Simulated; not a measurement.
## Geometry relaxation of BSiHCl (charge −1)

BSiHCl, charge −1, computed with RKS PBE0-D4/def2-TZVPD.

Figures and captions count atoms from 1; the log counts them from 0 in places.

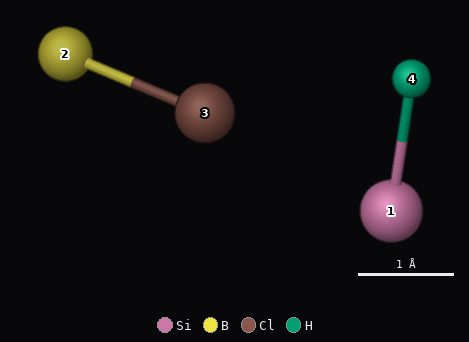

Figure 1. The structure as given in the input (ball-and-stick view, seen at a tilt; atoms are numbered from 1 in the order of the input). Bond lengths as drawn: B–Cl 1.79 Å and H–Si 1.56 Å.

**The input**
```yaml
crystal:
  periodic: [false, false, false]
  atoms:
    - {symbol: Si, position_ang: [-0.201376, 0.799880, -1.525154]}
    - {symbol: B, position_ang: [0.402376, -1.967749, 1.604679]}
    - {symbol: Cl, position_ang: [0.138275, -0.730153, 0.340653]}
    - {symbol: H, position_ang: [-0.339275, 1.898032, -0.420189]}
basis:
  gaussian: {orbitals: def2-TZVPD}
total_charge: -1
hamiltonian: {xc: pbe0, dispersion: d4}
relax: {f_tol: 0.005, max_steps: 200}
```

Run as:
```bash
dft run in.yaml --threads 2 --pin off --events-out ev --progress --plain --max-ram 4352MiB
```

**Output**
```
Functional definition: PBE0
  name "PBE0"
  cite "Adamo & Barone, J. Chem. Phys. 110, 6158 (1999) doi:10.1063/1.478522"
  cite "Perdew, Burke & Ernzerhof, Phys. Rev. Lett. 77, 3865 (1996) doi:10.1103/PhysRevLett.77.3865"
  parent pbe
  parameter a = 0.25
  parameter kappa = 0.804
  parameter beta = 0.06672455060314922
  exchange = (1 - a)*pbe_x(kappa = kappa, mu = beta*pi^2/3) + a*exact_x
  correlation = pbe_c(beta = beta)
820 factors; their error is unknown
mean field evaluation 1: about -21075.8701 eV, gradient 3.7e1 eV
mean field evaluation 2: about -21043.8018 eV, gradient 9.3e1 eV
mean field evaluation 4: about -21077.0582 eV, gradient 2.9e1 eV
mean field evaluation 8: about -21080.9440 eV, gradient 1.9e-1 eV
mean field evaluation 16: about -21080.9798 eV, gradient 1.2e-3 eV
mean field -21080.97978431 eV, -774.7117178721 hartree, gradient 1.1e-5 eV, S^2 0.000000; 2 other end points of the search recorded, 0 dependent functions left out
the calculation of the forces begins
reference -21080.97981666 eV, -774.7117190611 hartree; 19, 19 occupied and 116, 116 virtual orbitals, 820 factors
relax step   1: F+E_penalty+E_count = -21081.07964616 eV  Δ(F+E_penalty+E_count) = +0.000e0 eV  max|allowed force component| = 5.674e-1 eV/Å  Δτ_max = 0.0000 Å  (51 SCF iters, accepted)
these checks for a lower state are left out or cut short: starts, cluster_reference, orbital_swaps, neighbouring_geometries, increment
820 factors; their error is unknown
mean field evaluation 32: about -21080.9962 eV, gradient 2.2e-5 eV
mean field -21080.99618564 eV, -774.7123206100 hartree, gradient 2.2e-5 eV, S^2 0.000000; 0 other end points of the search recorded, 0 dependent functions left out
the calculation of the forces begins
reference -21080.99621784 eV, -774.7123217931 hartree; 19, 19 occupied and 116, 116 virtual orbitals, 820 factors
relax step   2: F+E_penalty+E_count = -21081.09671425 eV  Δ(F+E_penalty+E_count) = -1.707e-2 eV  max|allowed force component| = 4.042e-1 eV/Å  Δτ_max = 0.0288 Å  (35 SCF iters, accepted)
these checks for a lower state are left out or cut short: starts, cluster_reference, orbital_swaps, neighbouring_geometries, increment
820 factors; their error is unknown
mean field -21081.00639225 eV, -774.7126956959 hartree, gradient 1.9e-5 eV, S^2 0.000000; 0 other end points of the search recorded, 0 dependent functions left out
the calculation of the forces begins
reference -21081.00642397 eV, -774.7126968617 hartree; 19, 19 occupied and 116, 116 virtual orbitals, 820 factors
relax step   3: F+E_penalty+E_count = -21081.10808457 eV  Δ(F+E_penalty+E_count) = -1.137e-2 eV  max|allowed force component| = 7.295e-2 eV/Å  Δτ_max = 0.0397 Å  (35 SCF iters, accepted)
these checks for a lower state are left out or cut short: starts, cluster_reference, orbital_swaps, neighbouring_geometries, increment
820 factors; their error is unknown
mean field -21081.00708448 eV, -774.7127211348 hartree, gradient 1.8e-5 eV, S^2 0.000000; 0 other end points of the search recorded, 0 dependent functions left out
the calculation of the forces begins
reference -21081.00711625 eV, -774.7127223023 hartree; 19, 19 occupied and 116, 116 virtual orbitals, 820 factors
relax step   4: F+E_penalty+E_count = -21081.10866754 eV  Δ(F+E_penalty+E_count) = -5.830e-4 eV  max|allowed force component| = 1.728e-2 eV/Å  Δτ_max = 0.0108 Å  (34 SCF iters, accepted)
these checks for a lower state are left out or cut short: starts, cluster_reference, orbital_swaps, neighbouring_geometries, increment
820 factors; their error is unknown
mean field -21081.00722522 eV, -774.7127263071 hartree, gradient 1.8e-5 eV, S^2 0.000000; 0 other end points of the search recorded, 0 dependent functions left out
the calculation of the forces begins
reference -21081.00725700 eV, -774.7127274748 hartree; 19, 19 occupied and 116, 116 virtual orbitals, 820 factors
relax step   5: F+E_penalty+E_count = -21081.10874075 eV  Δ(F+E_penalty+E_count) = -7.321e-5 eV  max|allowed force component| = 1.024e-2 eV/Å  Δτ_max = 0.0049 Å  (35 SCF iters, accepted)
these checks for a lower state are left out or cut short: starts, cluster_reference, orbital_swaps, neighbouring_geometries, increment
820 factors; their error is unknown
mean field -21081.00728253 eV, -774.7127284129 hartree, gradient 1.8e-5 eV, S^2 0.000000; 0 other end points of the search recorded, 0 dependent functions left out
the calculation of the forces begins
reference -21081.00731430 eV, -774.7127295806 hartree; 19, 19 occupied and 116, 116 virtual orbitals, 820 factors
relax step   6: F+E_penalty+E_count = -21081.10880201 eV  Δ(F+E_penalty+E_count) = -6.127e-5 eV  max|allowed force component| = 2.785e-3 eV/Å  Δτ_max = 0.0106 Å  (35 SCF iters, accepted)
these checks for a lower state are left out or cut short: starts, cluster_reference, orbital_swaps, neighbouring_geometries, increment
820 factors; their error is unknown
mean field evaluation 64: about -21081.0073 eV, gradient 7.0e-2 eV
mean field -21081.00727169 eV, -774.7127280147 hartree, gradient 1.8e-5 eV, S^2 0.000000; 0 other end points of the search recorded, 0 dependent functions left out
the calculation of the forces begins
reference -21081.00730346 eV, -774.7127291823 hartree; 19, 19 occupied and 116, 116 virtual orbitals, 820 factors
relax step   7: F+E_penalty+E_count = -21081.10881208 eV  Δ(F+E_penalty+E_count) = -1.006e-5 eV  max|allowed force component| = 9.938e-4 eV/Å  Δτ_max = 0.0065 Å  (35 SCF iters, accepted)
```

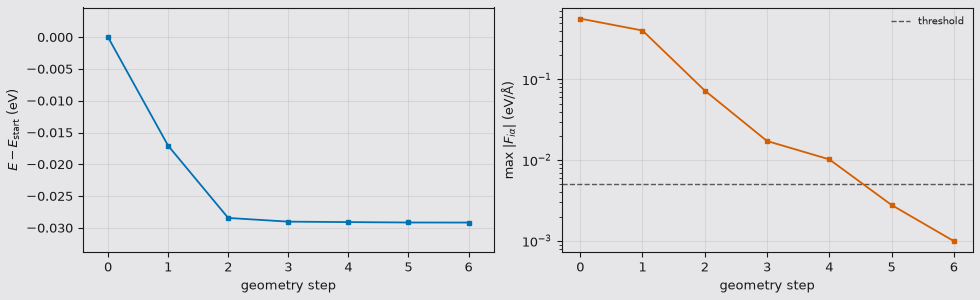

Figure 2. Progress of the relaxation, step by step (the first geometry is step 0 here and step 1 in the log).

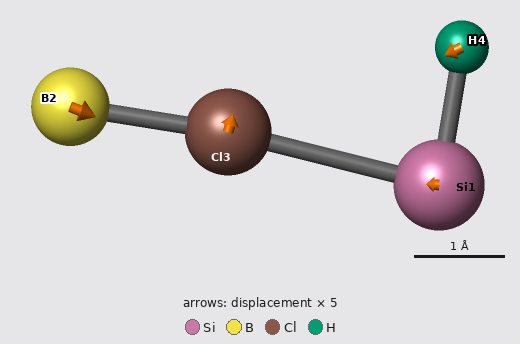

Figure 3. The starting structure with the displacements as orange arrows, magnified 5 times (ball-and-stick view, seen on its broad side). The two geometries are laid on each other by the best rigid fit. The atom that moves furthest after the best rigid fit is B2 (0.062 Å). Largest moves by element: B 0.062 Å, H 0.044 Å, Cl 0.041 Å, Si 0.029 Å. Among the contacts that change: B2–Cl3 1.789 → 1.733 Å, Si1–Cl3 2.437 → 2.407 Å, Si1–H4 1.564 → 1.542 Å. Among the angles that change: Si1–Cl3–B2 175.0° → 172.1°. After 6 geometry steps the energy has fallen by 0.029 eV. The largest force component goes from 0.57 to 0.00099 eV/Å. (Atoms are counted from 1 in the order of the input.)

```
820 factors; their error is unknown
mean field -21081.00727169 eV, -774.7127280147 hartree, gradient 1.8e-5 eV, S^2 0.000000; 3 other end points of the search recorded, 0 dependent functions left out
the calculation of the forces begins
reference -21081.00730346 eV, -774.7127291823 hartree; 19, 19 occupied and 116, 116 virtual orbitals, 820 factors
Total energy: -21081.10884385 eV, -774.7164607227 hartree
Atom 0 at    -0.196830     0.777852    -1.506268 Å, force     0.000110    -0.000446     0.000802 eV/Å
Atom 1 at     0.394611    -1.935341     1.551922 Å, force     0.000070    -0.000336     0.000309 eV/Å
Atom 2 at     0.133989    -0.698219     0.366529 Å, force    -0.000190     0.000866    -0.000994 eV/Å
Atom 3 at    -0.331771     1.855719    -0.412193 Å, force     0.000009    -0.000084    -0.000117 eV/Å
Dipole moment:    -0.003657     0.038339     0.065307 e Å
```

**Trajectory as extended XYZ (Å, eV, eV/Å), 7 frames, from step=1 to step=7**
```
4
Properties=species:S:1:pos:R:3:forces:R:3 step=1 energy=-21081.07965
Si   -0.2014    0.7999   -1.5252   -0.0062   0.1079   0.2795
B     0.4024   -1.9677    1.6047   -0.1186   0.5560  -0.5674
Cl    0.1383   -0.7302    0.3407    0.0978  -0.4586   0.4676
H    -0.3393    1.8980   -0.4202    0.0270  -0.2053  -0.1797
4
Properties=species:S:1:pos:R:3:forces:R:3 step=2 energy=-21081.09671
Si   -0.2001    0.7945   -1.5170    0.0032   0.0114   0.1190
B     0.3983   -1.9482    1.5874   -0.0846   0.3964  -0.4042
Cl    0.1361   -0.7171    0.3416    0.0742  -0.3495   0.3474
H    -0.3343    1.8709   -0.4120    0.0072  -0.0584  -0.0622
4
Properties=species:S:1:pos:R:3:forces:R:3 step=3 energy=-21081.10808
Si   -0.1968    0.7795   -1.4994   -0.0043   0.0136  -0.0459
B     0.3922   -1.9190    1.5612    0.0153  -0.0730   0.0684
Cl    0.1364   -0.7184    0.3443   -0.0139   0.0716  -0.0404
H    -0.3319    1.8580   -0.4062    0.0028  -0.0122   0.0179
4
Properties=species:S:1:pos:R:3:forces:R:3 step=4 energy=-21081.10867
Si   -0.1975    0.7814   -1.5069   -0.0012   0.0074   0.0006
B     0.3927   -1.9220    1.5604   -0.0008   0.0025  -0.0086
Cl    0.1350   -0.7087    0.3488    0.0028  -0.0124   0.0173
H    -0.3303    1.8493   -0.4024   -0.0008   0.0025  -0.0093
4
Properties=species:S:1:pos:R:3:forces:R:3 step=5 energy=-21081.10874
Si   -0.1975    0.7818   -1.5068    0.0002  -0.0017  -0.0028
B     0.3934   -1.9260    1.5598   -0.0008   0.0029  -0.0074
Cl    0.1351   -0.7085    0.3529    0.0011  -0.0039   0.0102
H    -0.3310    1.8527   -0.4059   -0.0005   0.0027  -0.0001
4
Properties=species:S:1:pos:R:3:forces:R:3 step=6 energy=-21081.10880
Si   -0.1971    0.7795   -1.5065    0.0003  -0.0017  -0.0005
B     0.3942   -1.9322    1.5551   -0.0003   0.0012  -0.0028
Cl    0.1345   -0.7023    0.3615    0.0001   0.0000   0.0027
H    -0.3316    1.8550   -0.4101   -0.0001   0.0005   0.0006
4
Properties=species:S:1:pos:R:3:forces:R:3 step=7 energy=-21081.10881
Si   -0.1968    0.7779   -1.5063    0.0001  -0.0004   0.0008
B     0.3946   -1.9353    1.5519    0.0001  -0.0003   0.0003
Cl    0.1340   -0.6982    0.3665   -0.0002   0.0009  -0.0010
H    -0.3318    1.8557   -0.4122    0.0000  -0.0001  -0.0001
```

**Key numbers**

```json
{"quantity": "outcome", "value": "converged"}
{"quantity": "total energy", "value": "−21081.1088 eV"}
{"quantity": "mean-field energy", "value": "−21081.0073 eV"}
{"quantity": "dispersion energy", "value": "−0.1015 eV"}
{"quantity": "SCF solution under orbital rotations", "value": "stable"}
{"quantity": "largest force (length of the vector) at the end", "value": "0.001 eV/Å"}
{"quantity": "hardware", "value": "2 threads of Arm Neoverse V1, 95 GiB of memory available, shared host"}
{"quantity": "wall time", "value": "20 s (CPU time 37 s)"}
{"quantity": "peak memory", "value": "0.23 GiB"}
```
